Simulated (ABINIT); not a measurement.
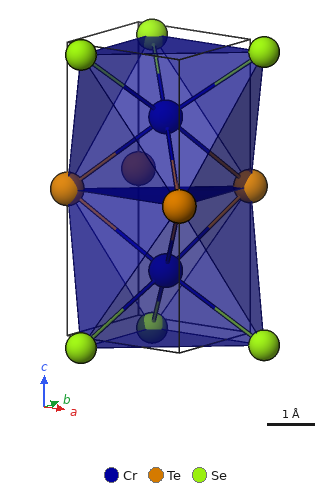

*The input geometry (polyhedral view of the cell of the calculation, seen slightly off an axis; polyhedra are completed across the faces of the cell). An atom can appear more than once, as a periodic image.*

**Hubbard response calculation, with input and output: Cr2TeSe (part 1 of 4)**

- system: Cr2TeSe (P-6m2, 4 atoms in the cell)
- method: Kohn-Sham DFT of a periodic cell, LDA, DFT+U, JTH PAW LDA v2.0, spin-polarised (ABINIT 10.8.3)

The structure derives from a Materials Project entry.

## What the program printed
```
.Version 10.8.3 of ABINIT
 DATASET    1 : space group P1 (#  1); Bravais aP (primitive triclinic)
================================================================================
 Values of the parameters that define the memory need for DATASET  1.
     intxc =       0    ionmov =       0      iscf =      17    lmnmax =      18
     lnmax =       6     mgfft =      54  mpssoang =       3    mqgrid =    3617
     natom =       4  nloc_mem =       2    nspden =       2   nspinor =       1
    nsppol =       2      nsym =       1    n1xccc =       1    ntypat =       3
    occopt =       3   xclevel =       1
       mpw =        3078          nfft =       69984          nkpt =          20
 PAW method is used; the additional fine FFT grid is defined by:
   mgfftf=        75    nfftf =    172800
================================================================================
================================================================================

 DATASET    2 : space group P1 (#  1); Bravais aP (primitive triclinic)
================================================================================
 Values of the parameters that define the memory need for DATASET  2.
     intxc =       0    ionmov =       0      iscf =      17    lmnmax =      18
     lnmax =       6     mgfft =      54  mpssoang =       3    mqgrid =    3617
     natom =       4  nloc_mem =       2    nspden =       2   nspinor =       1
    nsppol =       2      nsym =       1    n1xccc =       1    ntypat =       3
    occopt =       3   xclevel =       1
       mpw =        3078          nfft =       69984          nkpt =          20
 PAW method is used; the additional fine FFT grid is defined by:
   mgfftf=        75    nfftf =    172800
================================================================================
================================================================================

 DATASET    3 : space group P1 (#  1); Bravais aP (primitive triclinic)
================================================================================
 Values of the parameters that define the memory need for DATASET  3.
     intxc =       0    ionmov =       0      iscf =      17    lmnmax =      18
     lnmax =       6     mgfft =      54  mpssoang =       3    mqgrid =    3617
     natom =       4  nloc_mem =       2    nspden =       2   nspinor =       1
    nsppol =       2      nsym =       1    n1xccc =       1    ntypat =       3
    occopt =       3   xclevel =       1
       mpw =        3078          nfft =       69984          nkpt =          20
 PAW method is used; the additional fine FFT grid is defined by:
   mgfftf=        75    nfftf =    172800
================================================================================
================================================================================

--------------------------------------------------------------------------------
------------- Echo of variables that govern the present computation ------------
--------------------------------------------------------------------------------
 -outvars: echo values of preprocessed input variables --------
            acell      1.0000000000E+00  1.0000000000E+00  1.0000000000E+00 Bohr
              amu      5.19961000E+01  1.27600000E+02  7.89600000E+01
         atvshift1      -0.00367   -0.00367   -0.00367   -0.00367   -0.00367
                        -0.00367   -0.00367   -0.00367   -0.00367   -0.00367
                         0.00000    0.00000    0.00000    0.00000    0.00000
                         0.00000    0.00000    0.00000    0.00000    0.00000
                         0.00000    0.00000    0.00000    0.00000    0.00000
                         0.00000    0.00000    0.00000    0.00000    0.00000
                         0.00000    0.00000    0.00000    0.00000    0.00000
                         0.00000    0.00000    0.00000    0.00000    0.00000
         atvshift2       0.00184    0.00184    0.00184    0.00184    0.00184
                         0.00184    0.00184    0.00184    0.00184    0.00184
                         0.00000    0.00000    0.00000    0.00000    0.00000
                         0.00000    0.00000    0.00000    0.00000    0.00000
                         0.00000    0.00000    0.00000    0.00000    0.00000
                         0.00000    0.00000    0.00000    0.00000    0.00000
                         0.00000    0.00000    0.00000    0.00000    0.00000
                         0.00000    0.00000    0.00000    0.00000    0.00000
         atvshift3       0.00367    0.00367    0.00367    0.00367    0.00367
                         0.00367    0.00367    0.00367    0.00367    0.00367
                         0.00000    0.00000    0.00000    0.00000    0.00000
                         0.00000    0.00000    0.00000    0.00000    0.00000
                         0.00000    0.00000    0.00000    0.00000    0.00000
                         0.00000    0.00000    0.00000    0.00000    0.00000
                         0.00000    0.00000    0.00000    0.00000    0.00000
                         0.00000    0.00000    0.00000    0.00000    0.00000
           diemix      4.50000000E-01
             ecut      2.30000000E+01 Hartree
           irdwfk           1
              ixc           7
           jdtset        1    2    3
           kptopt           2
         kptrlatt        4    0    0      0    4    0      0    0    2
          kptrlen      2.39533180E+01
            lpawu           2      -1      -1
         macro_uj        1
            natom           4
            nband          26
        natvshift        5
           ndtset           3
            ngfft          36      36      54
          ngfftdg          48      48      75
             nkpt          20
           nspden           2
           nsppol           2
            nstep         120
             nsym           1
           ntypat           3
           occopt           3
        pawecutdg      4.50000000E+01 Hartree
           pawujv1    -3.6749322176E-03 Hartree
           pawujv2     1.8374661088E-03 Hartree
           pawujv3     3.6749322176E-03 Hartree
           prtden           0
        prtebands           0
           prteig           0
            prtwf           0
            rprim      7.4859415602E+00  0.0000000000E+00  0.0000000000E+00
                      -3.7429707801E+00  6.4830155625E+00  0.0000000000E+00
                       0.0000000000E+00  0.0000000000E+00  1.1976658990E+01
          spgroup           1
           spinat      0.0000000000E+00  0.0000000000E+00  3.0000000000E+00
                       0.0000000000E+00  0.0000000000E+00 -3.0000000000E+00
                       0.0000000000E+00  0.0000000000E+00  0.0000000000E+00
                       0.0000000000E+00  0.0000000000E+00  0.0000000000E+00
           tolvrs      1.00000000E-09
           tsmear      1.83746611E-03 Hartree
            typat      1  1  2  3
            upawu      7.34986444E-02  0.00000000E+00  0.00000000E+00 Hartree
          usepawu           1
           useylm           1
           xangst      1.9806948366E+00  1.1435546971E+00  4.8309943416E+00
                       1.9806948366E+00  1.1435546971E+00  1.5067806541E+00
                       0.0000000000E+00  0.0000000000E+00  3.1688874979E+00
                      -7.3300433744E-17  2.2871093942E+00  0.0000000000E+00
            xcart      3.7429707801E+00  2.1610051875E+00  9.1292562214E+00
                       3.7429707801E+00  2.1610051875E+00  2.8474027681E+00
                       0.0000000000E+00  0.0000000000E+00  5.9883294947E+00
                      -1.3851774469E-16  4.3220103750E+00  0.0000000000E+00
             xred      6.6666666667E-01  3.3333333333E-01  7.6225400000E-01
                       6.6666666667E-01  3.3333333333E-01  2.3774600000E-01
                       0.0000000000E+00  0.0000000000E+00  5.0000000000E-01
                       3.3333333333E-01  6.6666666667E-01  0.0000000000E+00
            znucl       24.00000   52.00000   34.00000

================================================================================

 chkinp: Checking input parameters for consistency, jdtset=   1.

 chkinp: Checking input parameters for consistency, jdtset=   2.

 chkinp: Checking input parameters for consistency, jdtset=   3.

================================================================================
== DATASET  1 ==================================================================

--- !DatasetInfo
iteration_state: {dtset: 1, }
dimensions: {natom: 4, nkpt: 20, mband: 26, nsppol: 2, nspinor: 1, nspden: 2, mpw: 3078, }
cutoff_energies: {ecut:  23.0, pawecutdg:  45.0, }
electrons: {nelect:   4.00000000E+01, charge:   0.00000000E+00, occopt:   3.00000000E+00, tsmear:   1.83746611E-03, }
meta: {optdriver: 0, ionmov: 0, optcell: 0, iscf: 17, paral_kgb: 0, }
...

 Exchange-correlation functional for the present dataset will be:
  LDA: Perdew-Wang 92 LSD fit to Ceperley-Alder data - ixc=7
  J.P.Perdew and Y.Wang, PRB 45, 13244 (1992)

 Real(R)+Recip(G) space primitive vectors, cartesian coordinates (Bohr,Bohr^-1):
 R(1)=  7.4859416  0.0000000  0.0000000  G(1)=  0.1335837  0.0771246  0.0000000
 R(2)= -3.7429708  6.4830156  0.0000000  G(2)=  0.0000000  0.1542492  0.0000000
 R(3)=  0.0000000  0.0000000 11.9766590  G(3)=  0.0000000  0.0000000  0.0834957
 Unit cell volume ucvol=  5.8124493E+02 bohr^3
 Angles (23,13,12)=  9.00000000E+01  9.00000000E+01  1.20000000E+02 degrees

 Coarse grid specifications (used for wave-functions):

 getcut: wavevector=  0.0000  0.0000  0.0000  ngfft=  36  36  54
         ecut(hartree)=     23.000   => boxcut(ratio)=   2.08847

 Fine grid specifications (used for densities):

 getcut: wavevector=  0.0000  0.0000  0.0000  ngfft=  48  48  75
         ecut(hartree)=     45.000   => boxcut(ratio)=   2.04609

--- Pseudopotential description ------------------------------------------------
- pspini: atom type   1  psp file is ./Cr.LDA_PW-JTH.xml
 Pseudopotential format is: paw10
 basis_size (lnmax)=  6 (lmn_size= 18), orbitals=   0   0   1   1   2   2
 Spheres core radius: rc_sph= 2.10817612
 Shapefunction is SIN type: shapef(r)=[sin(pi*r/rshp)/(pi*r/rshp)]**2
 Radius for shape functions =  1.80035846
 Compensation charge density is not taken into account in XC energy/potential

- pspini: atom type   2  psp file is ./Te.LDA_PW-JTH.xml
 Pseudopotential format is: paw10
 basis_size (lnmax)=  4 (lmn_size=  8), orbitals=   0   0   1   1
 Spheres core radius: rc_sph= 2.31107438
 Shapefunction is SIN type: shapef(r)=[sin(pi*r/rshp)/(pi*r/rshp)]**2
 Radius for shape functions =  2.10488624
 Compensation charge density is not taken into account in XC energy/potential

- pspini: atom type   3  psp file is ./Se.LDA_PW-JTH.xml
 Pseudopotential format is: paw10
 basis_size (lnmax)=  4 (lmn_size=  8), orbitals=   0   0   1   1
 Spheres core radius: rc_sph= 2.21132333
 Shapefunction is BESSEL type: shapef(r,l)=aa(1,l)*jl(q(1,l)*r)+aa(2,l)*jl(q(2,l)*r)
 Radius for shape functions =  2.00656599
 Compensation charge density is not taken into account in XC energy/potential

   7.72073794E+03                                ecore*ucvol(ha*bohr**3)
--------------------------------------------------------------------------------

-inwffil : will read wavefunctions from disk file runi_DS1_WFK

 ******************************************
 DFT+U Method used: FLL
 ******************************************

================================================================================

--- !BeginCycle
iteration_state: {dtset: 1, }
solver: {iscf: 17, nstep: 120, nline: 4, wfoptalg: 10, }
tolerances: {tolvrs: 1.00E-09, }
...

     iter   Etot(hartree)      deltaE(h)  residm     nres2   difmagsph maxmagsph
 ETOT  1  -193.04396330830    -1.930E+02 8.151E-05 1.672E-01 3.437E+00 3.437E+00
 ETOT  2  -193.04451821099    -5.549E-04 1.221E-04 1.200E+00 1.599E-01 3.485E+00
 ETOT  3  -193.04385468985     6.635E-04 1.942E-04 3.780E-03 1.157E-01 3.393E+00
 ETOT  4  -193.04387065925    -1.597E-05 1.536E-04 7.090E-04 9.486E-04 3.394E+00
 ETOT  5  -193.04387112288    -4.636E-07 2.142E-04 1.110E-03 3.845E-03 3.398E+00
 ETOT  6  -193.04387121877    -9.590E-08 1.599E-04 2.590E-04 3.648E-04 3.397E+00
 ETOT  7  -193.04387147879    -2.600E-07 2.073E-04 4.503E-04 1.343E-03 3.399E+00
 ETOT  8  -193.04387141701     6.178E-08 1.501E-04 2.598E-05 6.827E-04 3.398E+00
 ETOT  9  -193.04387145247    -3.545E-08 1.621E-04 9.509E-06 4.025E-04 3.398E+00
 ETOT 10  -193.04387145451    -2.047E-09 1.134E-04 6.365E-07 1.065E-04 3.398E+00
 ETOT 11  -193.04387145571    -1.200E-09 1.113E-04 1.744E-07 6.332E-05 3.398E+00
 ETOT 12  -193.04387145623    -5.198E-10 7.612E-05 5.925E-07 4.570E-05 3.398E+00
 ETOT 13  -193.04387145627    -3.791E-11 6.752E-05 9.853E-08 3.433E-05 3.398E+00
 ETOT 14  -193.04387145642    -1.546E-10 4.534E-05 1.125E-08 1.738E-05 3.398E+00
 ETOT 15  -193.04387145648    -5.460E-11 3.859E-05 1.560E-08 4.527E-06 3.398E+00
 ETOT 16  -193.04387145651    -3.553E-11 2.704E-05 5.075E-09 3.479E-06 3.398E+00
 ETOT 17  -193.04387145655    -3.263E-11 3.006E-05 4.073E-09 2.823E-06 3.398E+00
 ETOT 18  -193.04387145661    -6.318E-11 2.941E-05 2.151E-09 3.212E-06 3.398E+00
 ETOT 19  -193.04387145662    -5.031E-12 3.262E-05 2.803E-10 1.699E-06 3.398E+00

 At SCF step   19       nres2   =  2.80E-10 < tolvrs=  1.00E-09 =>converged.

 Cartesian components of stress tensor (hartree/bohr^3)
  sigma(1 1)=  2.12736389E-04  sigma(3 2)=  5.48006463E-11
  sigma(2 2)=  2.12736426E-04  sigma(3 1)=  1.70902704E-11
  sigma(3 3)=  2.32776126E-04  sigma(2 1)= -1.33285854E-11

--- !ResultsGS
iteration_state: {dtset: 1, }
comment   : Summary of ground state results
lattice_vectors:
- [  7.4859416,   0.0000000,   0.0000000, ]
- [ -3.7429708,   6.4830156,   0.0000000, ]
- [  0.0000000,   0.0000000,  11.9766590, ]
lattice_lengths: [   7.48594,    7.48594,   11.97666, ]
lattice_angles: [ 90.000,  90.000, 120.000, ] # degrees, (23, 13, 12)
lattice_volume:   5.8124493E+02
convergence: {deltae: -5.031E-12, res2:  2.803E-10, residm:  3.262E-05, diffor: null, }
etotal    :  -1.93043871E+02
entropy   :   0.00000000E+00
fermie    :   2.57561392E-02
cartesian_stress_tensor: # hartree/bohr^3
- [  2.12736389E-04,  -1.33285854E-11,   1.70902704E-11, ]
- [ -1.33285854E-11,   2.12736426E-04,   5.48006463E-11, ]
- [  1.70902704E-11,   5.48006463E-11,   2.32776126E-04, ]
pressure_GPa:  -6.4555E+00
xred      :
- [  6.6667E-01,   3.3333E-01,   7.6225E-01, Cr]
- [  6.6667E-01,   3.3333E-01,   2.3775E-01, Cr]
- [  0.0000E+00,   0.0000E+00,   5.0000E-01, Te]
- [  3.3333E-01,   6.6667E-01,   0.0000E+00, Se]
cartesian_forces: # hartree/bohr
- [  1.48681640E-08,  -3.02728177E-10,   6.28654505E-03, ]
- [ -3.63874136E-09,   2.55336995E-09,  -6.17143694E-03, ]
- [ -5.66122751E-09,  -2.10922224E-09,  -8.26965624E-04, ]
- [ -5.56819511E-09,  -1.41419534E-10,   7.11857514E-04, ]
force_length_stats: {min:   7.11857514E-04, max:   6.28654505E-03, mean:   3.49920128E-03, }
...

 Integrated electronic and magnetization densities in atomic spheres:
 ------------------------------------------------------------------------------------------------------------
 Radius=ratsph(iatom), smearing ratsm=  0.0000. Diff(up-dn)=approximate z local magnetic moment.
    Atom    Radius    up_density   dn_density  Total(up+dn)  Diff(up-dn)
    1 Cr   2.10818     7.704749     4.306571     12.011320     3.398179
    2 Cr   2.10818     4.315586     7.684471     12.000057    -3.368885
    3 Te   2.31107     1.604462     1.601363      3.205826     0.003099
    4 Se   2.21132     1.984679     1.982434      3.967114     0.002245
 ------------------------------------------------------------------------------------------------------------
  Sum:                15.609477    15.574839     31.184316     0.034637
 Total magnetization (from the atomic spheres):                0.034637
 Total magnetization (exact up - dn):                          0.044741

 ---------- DFT+U DATA ---------------------------------------------------

 ====== For Atom     1, occupations for correlated orbitals. lpawu =   2

 Atom   1. Occ. for lpawu and for spin  1 =   3.60399
 Atom   1. Occ. for lpawu and for spin  2 =   0.24083
 => On atom   1,  local Mag. for lpawu is       -3.363157

 == Occupation matrix for correlated orbitals:

 Occupation matrix for spin  1
     0.73947   -0.00000    0.00000   -0.11390   -0.00000
    -0.00000    0.66359    0.00000   -0.00000   -0.11390
     0.00000    0.00000    0.79787    0.00000   -0.00000
    -0.11390   -0.00000    0.00000    0.66359   -0.00000
    -0.00000   -0.11390   -0.00000   -0.00000    0.73947

 Occupation matrix for spin  2
     0.04180    0.00000    0.00000    0.02889    0.00000
     0.00000    0.06301    0.00000    0.00000    0.02889
     0.00000    0.00000    0.03122    0.00000   -0.00000
     0.02889    0.00000    0.00000    0.06301    0.00000
     0.00000    0.02889   -0.00000    0.00000    0.04180

 ====== For Atom     2, occupations for correlated orbitals. lpawu =   2

 Atom   2. Occ. for lpawu and for spin  1 =   0.24837
 Atom   2. Occ. for lpawu and for spin  2 =   3.58186
 => On atom   2,  local Mag. for lpawu is        3.333489

 == Occupation matrix for correlated orbitals:

 Occupation matrix for spin  1
     0.04308    0.00000    0.00000   -0.03007   -0.00000
     0.00000    0.06529    0.00000   -0.00000   -0.03007
     0.00000    0.00000    0.03164   -0.00000    0.00000
    -0.03007   -0.00000   -0.00000    0.06529    0.00000
    -0.00000   -0.03007    0.00000    0.00000    0.04308

 Occupation matrix for spin  2
     0.73712   -0.00000    0.00000    0.11914    0.00000
    -0.00000    0.65436    0.00000    0.00000    0.11914
     0.00000    0.00000    0.79889    0.00000    0.00000
     0.11914    0.00000    0.00000    0.65436   -0.00000
     0.00000    0.11914    0.00000   -0.00000    0.73712

 ---------- calculate U, (J) start ----------

 All pawujat  ok and equal to   1
 macro_uj=1 and nspden=2: standard determination of Hubbard U-parameter
```

Timing: the ABINIT run behind this (4 atoms in its input) took 19 min on one thread of Arm Neoverse N1. The host was shared with other jobs.
